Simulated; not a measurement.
## Single-point calculation, with input and output: Bi2Te3

- system: Bi2Te3 (R-3m, 5 atoms in the cell)
- method: DFT PBE, scalar-relativistic, plane waves, PAW, no spin polarisation

The structure derives from an entry of the Crystallography Open Database. It belongs to a series of runs on one base structure; here: strain -0.050 along x and y, +0.000 along z, atoms carried along. Figures and captions count atoms from 1; the log counts them from 0 in places.

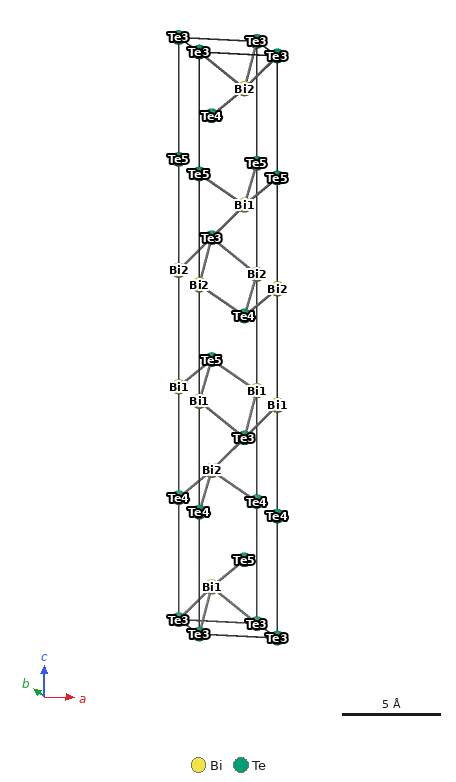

Figure 1. The structure as given in the input (ball-and-stick view of the cell 3 times as large as that of the calculation, set on its symmetry axes, seen slightly off an axis; atoms are numbered from 1 in the order of the input). An atom can appear more than once, as a periodic image. Near neighbours in the periodic cell (some may lie outside the picture): Bi has 6 Te at 2.97 to 3.15 Å; Te has 6 Bi at 3.15 Å; Te has 3 Bi at 2.97 Å.

**Summary**

- outcome: converged
- space group (tolerance 0.01 Å): R-3m (166)
- electrons treated: 78
- free energy: −45733.5596 eV
- Fermi energy: 11.335 eV
- gap on the k-point mesh: 0.18 eV
- pressure: 8.78 GPa
- largest force (length of the vector): 0.574 eV/Å
- hardware: 1 thread of Arm Neoverse V2, 24 GiB of memory available, shared host
- wall time: 86 s
- peak memory: 1 GiB

Spin–orbit coupling is left out, which matters for Bi. The cell is under a pressure of 8.8 GPa at this level, so it is not at its equilibrium volume.

**Input**
```yaml
crystal:
  lattice:
    - [2.0833505305, 1.2028229896, 10.16567]
    - [-2.0833505305, 1.2028229896, 10.16567]
    - [0.0, -2.4056459792, 10.16567]
  atoms:
    - { symbol: Bi, position: [0.4, 0.4, 0.4] }
    - { symbol: Bi, position: [0.6, 0.6, 0.6] }
    - { symbol: Te, position: [0.0, 0.0, 0.0] }
    - { symbol: Te, position: [0.2095, 0.2095, 0.2095] }
    - { symbol: Te, position: [0.7905, 0.7905, 0.7905] }
basis:
  ecutwfc: 420
kpoints:
  mp_grid: { grid: [12, 12, 12] }
hamiltonian:
  xc: pbe
scf:
  occupations: { method: gaussian, width: 0.03 }
output:
  forces: true
  stress: true
  eigenvalues: true
  write_density: true
  write_potential: true
  elf: true
  volumetric_format: npy
```

Launch command:
```bash
dft run input.yaml --threads 1 --pin off --max-ram 2560MiB --backend cpu --events-out ev --progress --plain --runs-dir out
```

**The program's output**
```
basis.fft_grid_basis auto: the FFT boxes are laid along the combinations [[1, -1, 0], [0, 1, 0], [0, -1, 1]] of the cell's own vectors, 4.167, 10.446 and 4.167 Å long. The dense box has 30×72×30 points. Along the cell's own vectors, as sized, it would have 72×72×72, 5.76 times as many. Of the 12 symmetry operations that the crystal satisfies within crystal.symmetry.tolerance (time reversal apart; of a slab, those that keep its plane) the dense box along the cell's own vectors carries 12, and the one as laid loses 8 of those. basis.fft_grid_basis: typed keeps the cell's own vectors: state it where this run's energies or levels are differenced outside the engine with another run's, or held beside a run that keeps those vectors. Those combinations have planes normal to reciprocal vector 3, as the cell's own vectors have. Each planar average written beside output.write_density, output.write_potential has a row for each plane of the box: 30. The volumetric files lie along those combinations, not along the cell's own vectors: a cube or XSF file states them, and fields.json those of NumPy files.
Engine: dft, aarch64-unknown-linux-gnu
Pseudopotentials: kind: paw
Pseudopotential: Bi, paw, valence charge 15, recommended cutoff 420 eV (normal), Bi.paw
Pseudopotential: Te, paw, valence charge 16, recommended cutoff 420 eV (normal), Te.paw
Functional definition: PBE
  parameter kappa = 0.804
  parameter beta = 0.06672455060314922
  exchange = pbe_x(kappa = kappa, mu = beta*pi^2/3)
  correlation = pbe_c(beta = beta)
Crystal: 5 atoms, lattice volume = 152.845 Å³
Basis set: ecut = 420 eV, 2949 PW (Γ), FFT grids on a1−a2, a2, −a2+a3, exchange–correlation on 60×144×60 points (8 copies of the dense FFT grid, shifted against one another)
Bands: 47, of which v1, the nominal top of the filled ones, is band 39 counted from 1 (38 counted from 0)
Symmetry: 12 space group operations
Space group: R-3m (ITA 166), of the structure as read, at distance tolerance 5.3e-5 Å
k-points: 189 of 1728
Non-local potential: Bi, projectors of the file, l = 0: 2, l = 1: 2, l = 2: 2, l = 3: 2
Non-local potential: Te, projectors of the file, l = 0: 2, l = 1: 2, l = 2: 2, l = 3: 2
PAW form: soft (Blöchl's): semilocal exchange-correlation on the pseudo side does not see the compensation charge
PAW one-centre angular grid: Bi, 590 points (default); XC on 64 Gauss nodes
PAW one-centre angular grid: Te, 590 points (default); XC on 64 Gauss nodes
Initial density: superposition of atomic densities (neutral atoms: chi_scale 0, normalization atom), corrected by the library's trained network
Initial wavefunctions: pseudopotential atomic-orbital guess
Functional: x = pbe(κ = 0.804, μ = 0.2195149727645171), c = pbe(β = 0.06672455060314922)
SCF iter   1: F=—  HF=-45733.562269 eV  |F-HF|=—  |Δ(HF+E_count)|=         —  Δρ=1.19e-3  dr2=4.79e-3  ethr=1.77e-3  ⟨swp⟩=9.6  Hψ=39964  notcnv=0  defer=45
preconditioner: auto → Resta (q_TF=auto, 2.439 Å⁻¹)  ε∞=4.2  [insulator: Δε(μ)=0.183 eV  Ē_g=8.851 eV  σ=0.030 eV  W_gap=1.00  n_scr=42 (ndim 8)  ℏωp=15.9 eV  f_vac=0.007  D(μ)=0.00/eV (n_scr^D=0)  ε∞_Penn≈4.2]
SCF iter   2: F=—  HF=-45733.559437 eV  |F-HF|=—  |Δ(HF+E_count)|=   2.83e-3  Δρ=6.84e-4  dr2=6.38e-4  ethr=6.14e-6  ⟨swp⟩=2.4  Hψ=18620  notcnv=0  defer=280
SCF iter   3: F=—  HF=-45733.559529 eV  |F-HF|=—  |Δ(HF+E_count)|=   9.22e-5  Δρ=2.94e-4  dr2=1.28e-4  ethr=8.18e-7  ⟨swp⟩=2.0  Hψ=14003  notcnv=0  defer=280
SCF iter   4: F=—  HF=-45733.559604 eV  |F-HF|=—  |Δ(HF+E_count)|=   7.51e-5  Δρ=7.30e-5  dr2=9.54e-6  ethr=1.64e-7  ⟨swp⟩=2.0  Hψ=11169  notcnv=0  defer=280
SCF iter   5: F=—  HF=-45733.559608 eV  |F-HF|=—  |Δ(HF+E_count)|=   4.23e-6  Δρ=1.79e-5  dr2=5.60e-7  ethr=1.22e-8  ⟨swp⟩=2.0  Hψ=14004  notcnv=0  defer=280
SCF iter   6: F=-45733.559609 eV  HF=-45733.559609 eV  |F-HF|=3.07e-8  |Δ(HF+E_count)|=   2.74e-7  Δρ=5.20e-6  dr2=5.38e-8  ethr=1.28e-10  ⟨swp⟩=16.2  Hψ=80990  notcnv=0
SCF 1 converged in 6 iterations: F = -45733.559609 eV  dr2 = 5.38e-8
  greatest PAW one-centre occupation: 0.998 electrons in one spin orbital (limit 2), on the Te atom at site 4 (counted from 0), in its partial waves of l = 2
```

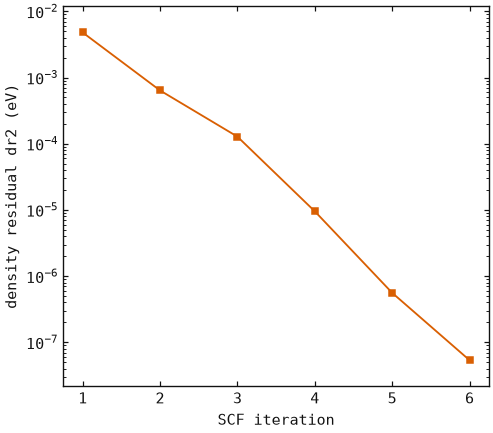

Figure 2. Convergence of the self-consistent field: density residual dr2 against the SCF iteration. The residual falls at every step.

```
SCF converged after 6 iterations
Free energy (F): -45733.559609 eV
Harris-Foulkes:  -45733.559609 eV  (|F-HF|=3.07e-8)
Internal energy: -45733.559609 eV  (E = F + TS)
E sigma→0 (E₀):  -45733.559609 eV
Fermi energy:    11.334936 eV
--- Per-component energies (eV) ---
  E_band       = -879.367756
  E_kinetic    = 1152.477540
  E_local      = -6447.571945  (includes V_loc(G=0)·N_el)
  E_nonlocal   = 192.307838
  E_hartree    = 3270.757653
  E_xc         = -680.505488
  E_vxc        = -607.343218  (∫ρ·V_xc dr)
  E_paw        = -35312.317121  (= ΣΔE_a)
  E_vpaw       = -1710.745433  (= ΣTr[D̂ρ^β])
  E_aug_tail   = -0.001396  (compensation charges beyond the density's cutoff)
  E_ewald      = -7908.706690
  E_smearing   = -0.000000  (= −TS)
  E_closure    = 0.000000  (closes the sum)
  Σ components = -45733.559609   (vs F -45733.559609, Δ=0.00e0)
--- Forces (eV/Å), atoms counted from 1 ---
  atom   1  Bi    -0.00000000     0.00000000    -0.26938467
  atom   2  Bi     0.00000000    -0.00000000     0.26938467
  atom   3  Te     0.00000000    -0.00000000     0.00000000
  atom   4  Te    -0.00000000     0.00000000    -0.57366896
  atom   5  Te     0.00000000    -0.00000000     0.57366896
  max |Σ_I F_I| component: 3.33e-16 eV/Å
--- Stress (GPa, compression-positive) ---
        9.280646       0.000000       0.000000
        0.000000       9.280646       0.000000
        0.000000       0.000000       7.779957
  P = ⅓ Tr σ = 8.7804 GPa (87.804 kbar)
--- Band table (eV; the first three rows and the last of 189) ---
  k-point 0: bands = ["-25.9394", "-25.9394", "-25.9340", "-25.9319", "-25.9290", "-25.9290", "-25.9227", "-25.9227", "-25.9205", "-25.9205", "-25.7819", "-25.7723", "-25.7723", "-25.7277", "-25.7277", "-12.3511", "-12.3511", "-12.3484", "-12.3484", "-12.3349", "-12.3328", "-12.3269", "-12.3269", "-12.3254", "-12.3254", "-3.1551", "-2.3887", "-1.0439", "1.8782", "2.4558", "8.4633", "8.6248", "9.2412", "9.2412", "9.2718", "9.2718", "10.1632", "10.1632", "11.2479", "11.6334", "11.7794", "11.7794", "13.1813", "13.2503", "13.2503", "15.4401", "16.3184"]
  k-point 1: bands = ["-25.9394", "-25.9394", "-25.9338", "-25.9321", "-25.9291", "-25.9290", "-25.9227", "-25.9225", "-25.9205", "-25.9204", "-25.7818", "-25.7724", "-25.7723", "-25.7277", "-25.7275", "-12.3523", "-12.3499", "-12.3494", "-12.3472", "-12.3340", "-12.3320", "-12.3276", "-12.3267", "-12.3260", "-12.3251", "-3.0832", "-2.3243", "-0.9864", "1.8403", "2.4228", "7.9494", "8.1057", "8.8578", "9.2828", "9.4867", "9.5006", "9.8894", "9.9202", "10.5297", "12.1591", "12.1856", "12.5856", "12.9825", "13.1856", "13.4054", "15.4712", "15.9113"]
  k-point 2: bands = ["-25.9394", "-25.9393", "-25.9333", "-25.9325", "-25.9291", "-25.9289", "-25.9226", "-25.9220", "-25.9205", "-25.9201", "-25.7816", "-25.7725", "-25.7724", "-25.7276", "-25.7270", "-12.3558", "-12.3527", "-12.3471", "-12.3443", "-12.3323", "-12.3301", "-12.3285", "-12.3266", "-12.3256", "-12.3238", "-2.8692", "-2.1353", "-0.8200", "1.6913", "2.3100", "7.2658", "7.3416", "8.1386", "8.4403", "9.1187", "9.6015", "9.8760", "9.9065", "10.4081", "12.1413", "12.6599", "12.6647", "13.2185", "13.4302", "14.3627", "14.9788", "15.9726"]
  k-point 188: bands = ["-25.9394", "-25.9394", "-25.9340", "-25.9319", "-25.9290", "-25.9290", "-25.9227", "-25.9227", "-25.9205", "-25.9205", "-25.7819", "-25.7723", "-25.7723", "-25.7277", "-25.7277", "-12.3511", "-12.3511", "-12.3484", "-12.3484", "-12.3348", "-12.3329", "-12.3269", "-12.3269", "-12.3254", "-12.3254", "-2.9994", "-2.7167", "-0.5151", "0.8339", "3.3649", "7.4291", "9.1093", "9.1093", "9.5801", "9.5801", "9.6684", "9.8718", "9.8718", "10.7013", "12.0851", "12.2620", "12.2620", "12.7841", "12.7841", "13.0895", "15.3648", "16.6500"]
```

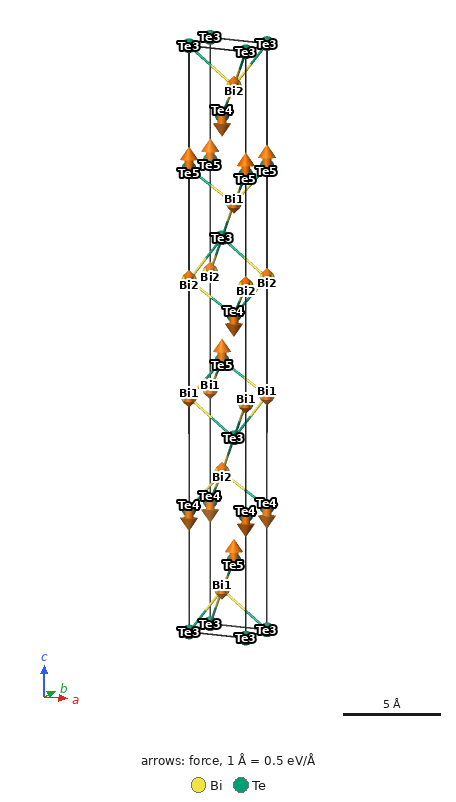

Figure 3. Forces on the atoms as orange arrows (ball-and-stick view of the cell 3 times as large as that of the calculation, set on its symmetry axes, seen slightly off an axis; atoms are numbered from 1 in the order of the input). The largest act on Te4, Te5 (0.57 eV/Å); Bi1, Bi2 (0.27 eV/Å). The geometry is not a stationary point of this energy.

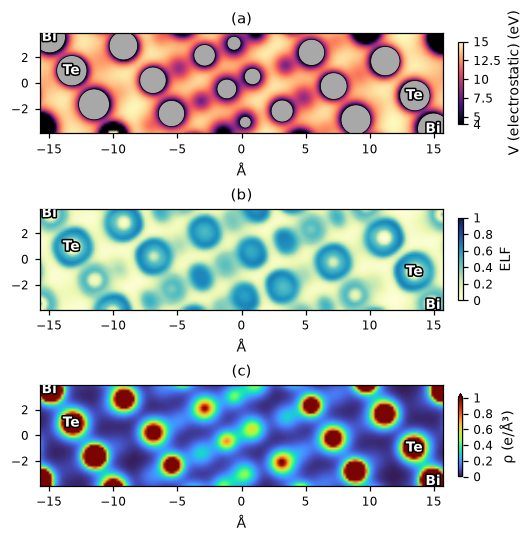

Figure 4. (a) electrostatic potential energy of an electron; (b) electron localisation function; (c) valence charge density (pseudo) on the (111) plane of the conventional cell. Grey discs, where drawn, cover atomic cores. Bi–Te (2.97 Å): ρ is about 0.33 e/Å³ halfway; the ELF peaks at about 0.65 in the valence shell of Te, 1.3 Å from its nucleus, and drops to about 0.35 between the two atoms. Bi–Te (3.15 Å): the density is about 0.24 e/Å³ at the midpoint; the ELF peaks at about 0.60 in the valence shell of Te, 1.2 Å from its nucleus, and drops to about 0.35 between the two atoms. Away from the nuclei the density in this plane falls to 0.02 e/Å³ at its lowest. The strong features right at Bi lie inside the PAW spheres (semicore, d or f shells) and say nothing about bonding. Outside the cores the potential energy rises away from the atoms and is highest about 2.6 Å from the nearest atoms; outside the discs it spans about 11 eV, and its zero is arbitrary. Core electrons are frozen (PAW), so the fields are smoothed inside the atomic spheres.

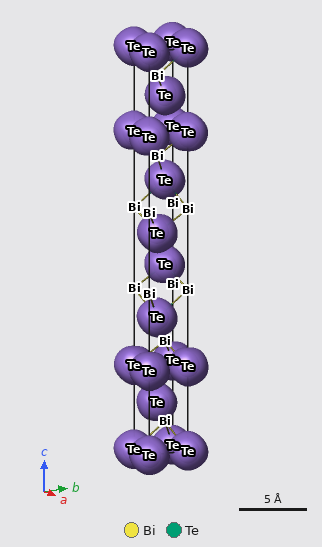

Figure 5. Isosurface of the ELF at 0.5 (purple), seen slightly off an axis. Core shells and regions of very low density are left out. Sticks mark near contacts. The outline is the cell set on symmetry axes. Profiles from the grid: Bi–Te (2.97 Å): the ELF peaks at about 0.65 in the valence shell of Te, 1.3 Å from its nucleus, and drops to about 0.35 between the two atoms. Bi–Te (3.15 Å): the ELF peaks at about 0.60 in the valence shell of Te, 1.2 Å from its nucleus, and drops to about 0.35 between the two atoms.

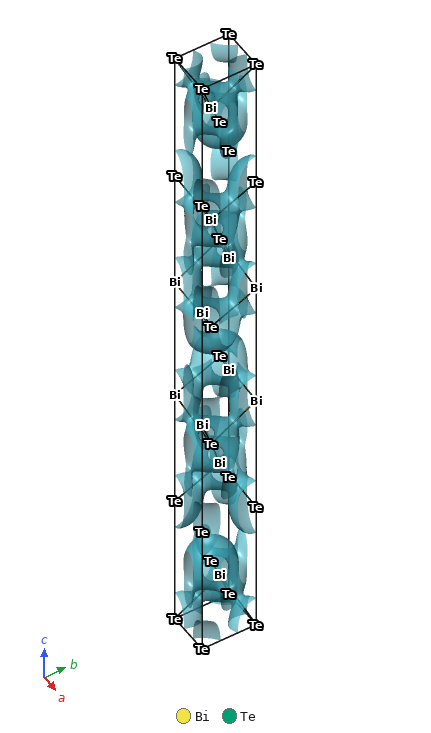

Figure 6. Isosurface of the valence electron density at 0.2 e/Å³ (cyan), seen at an oblique angle. Sticks mark near contacts. The outline is the cell set on symmetry axes. At this value the density is joined into sheets; it holds about 90 % of the electrons treated as valence (semicore included). On the grid the lowest density along these lines, outside the cores, is 0.33 e/Å³ (Bi–Te, 2.97 Å) and 0.24 e/Å³ (Bi–Te, 3.15 Å).
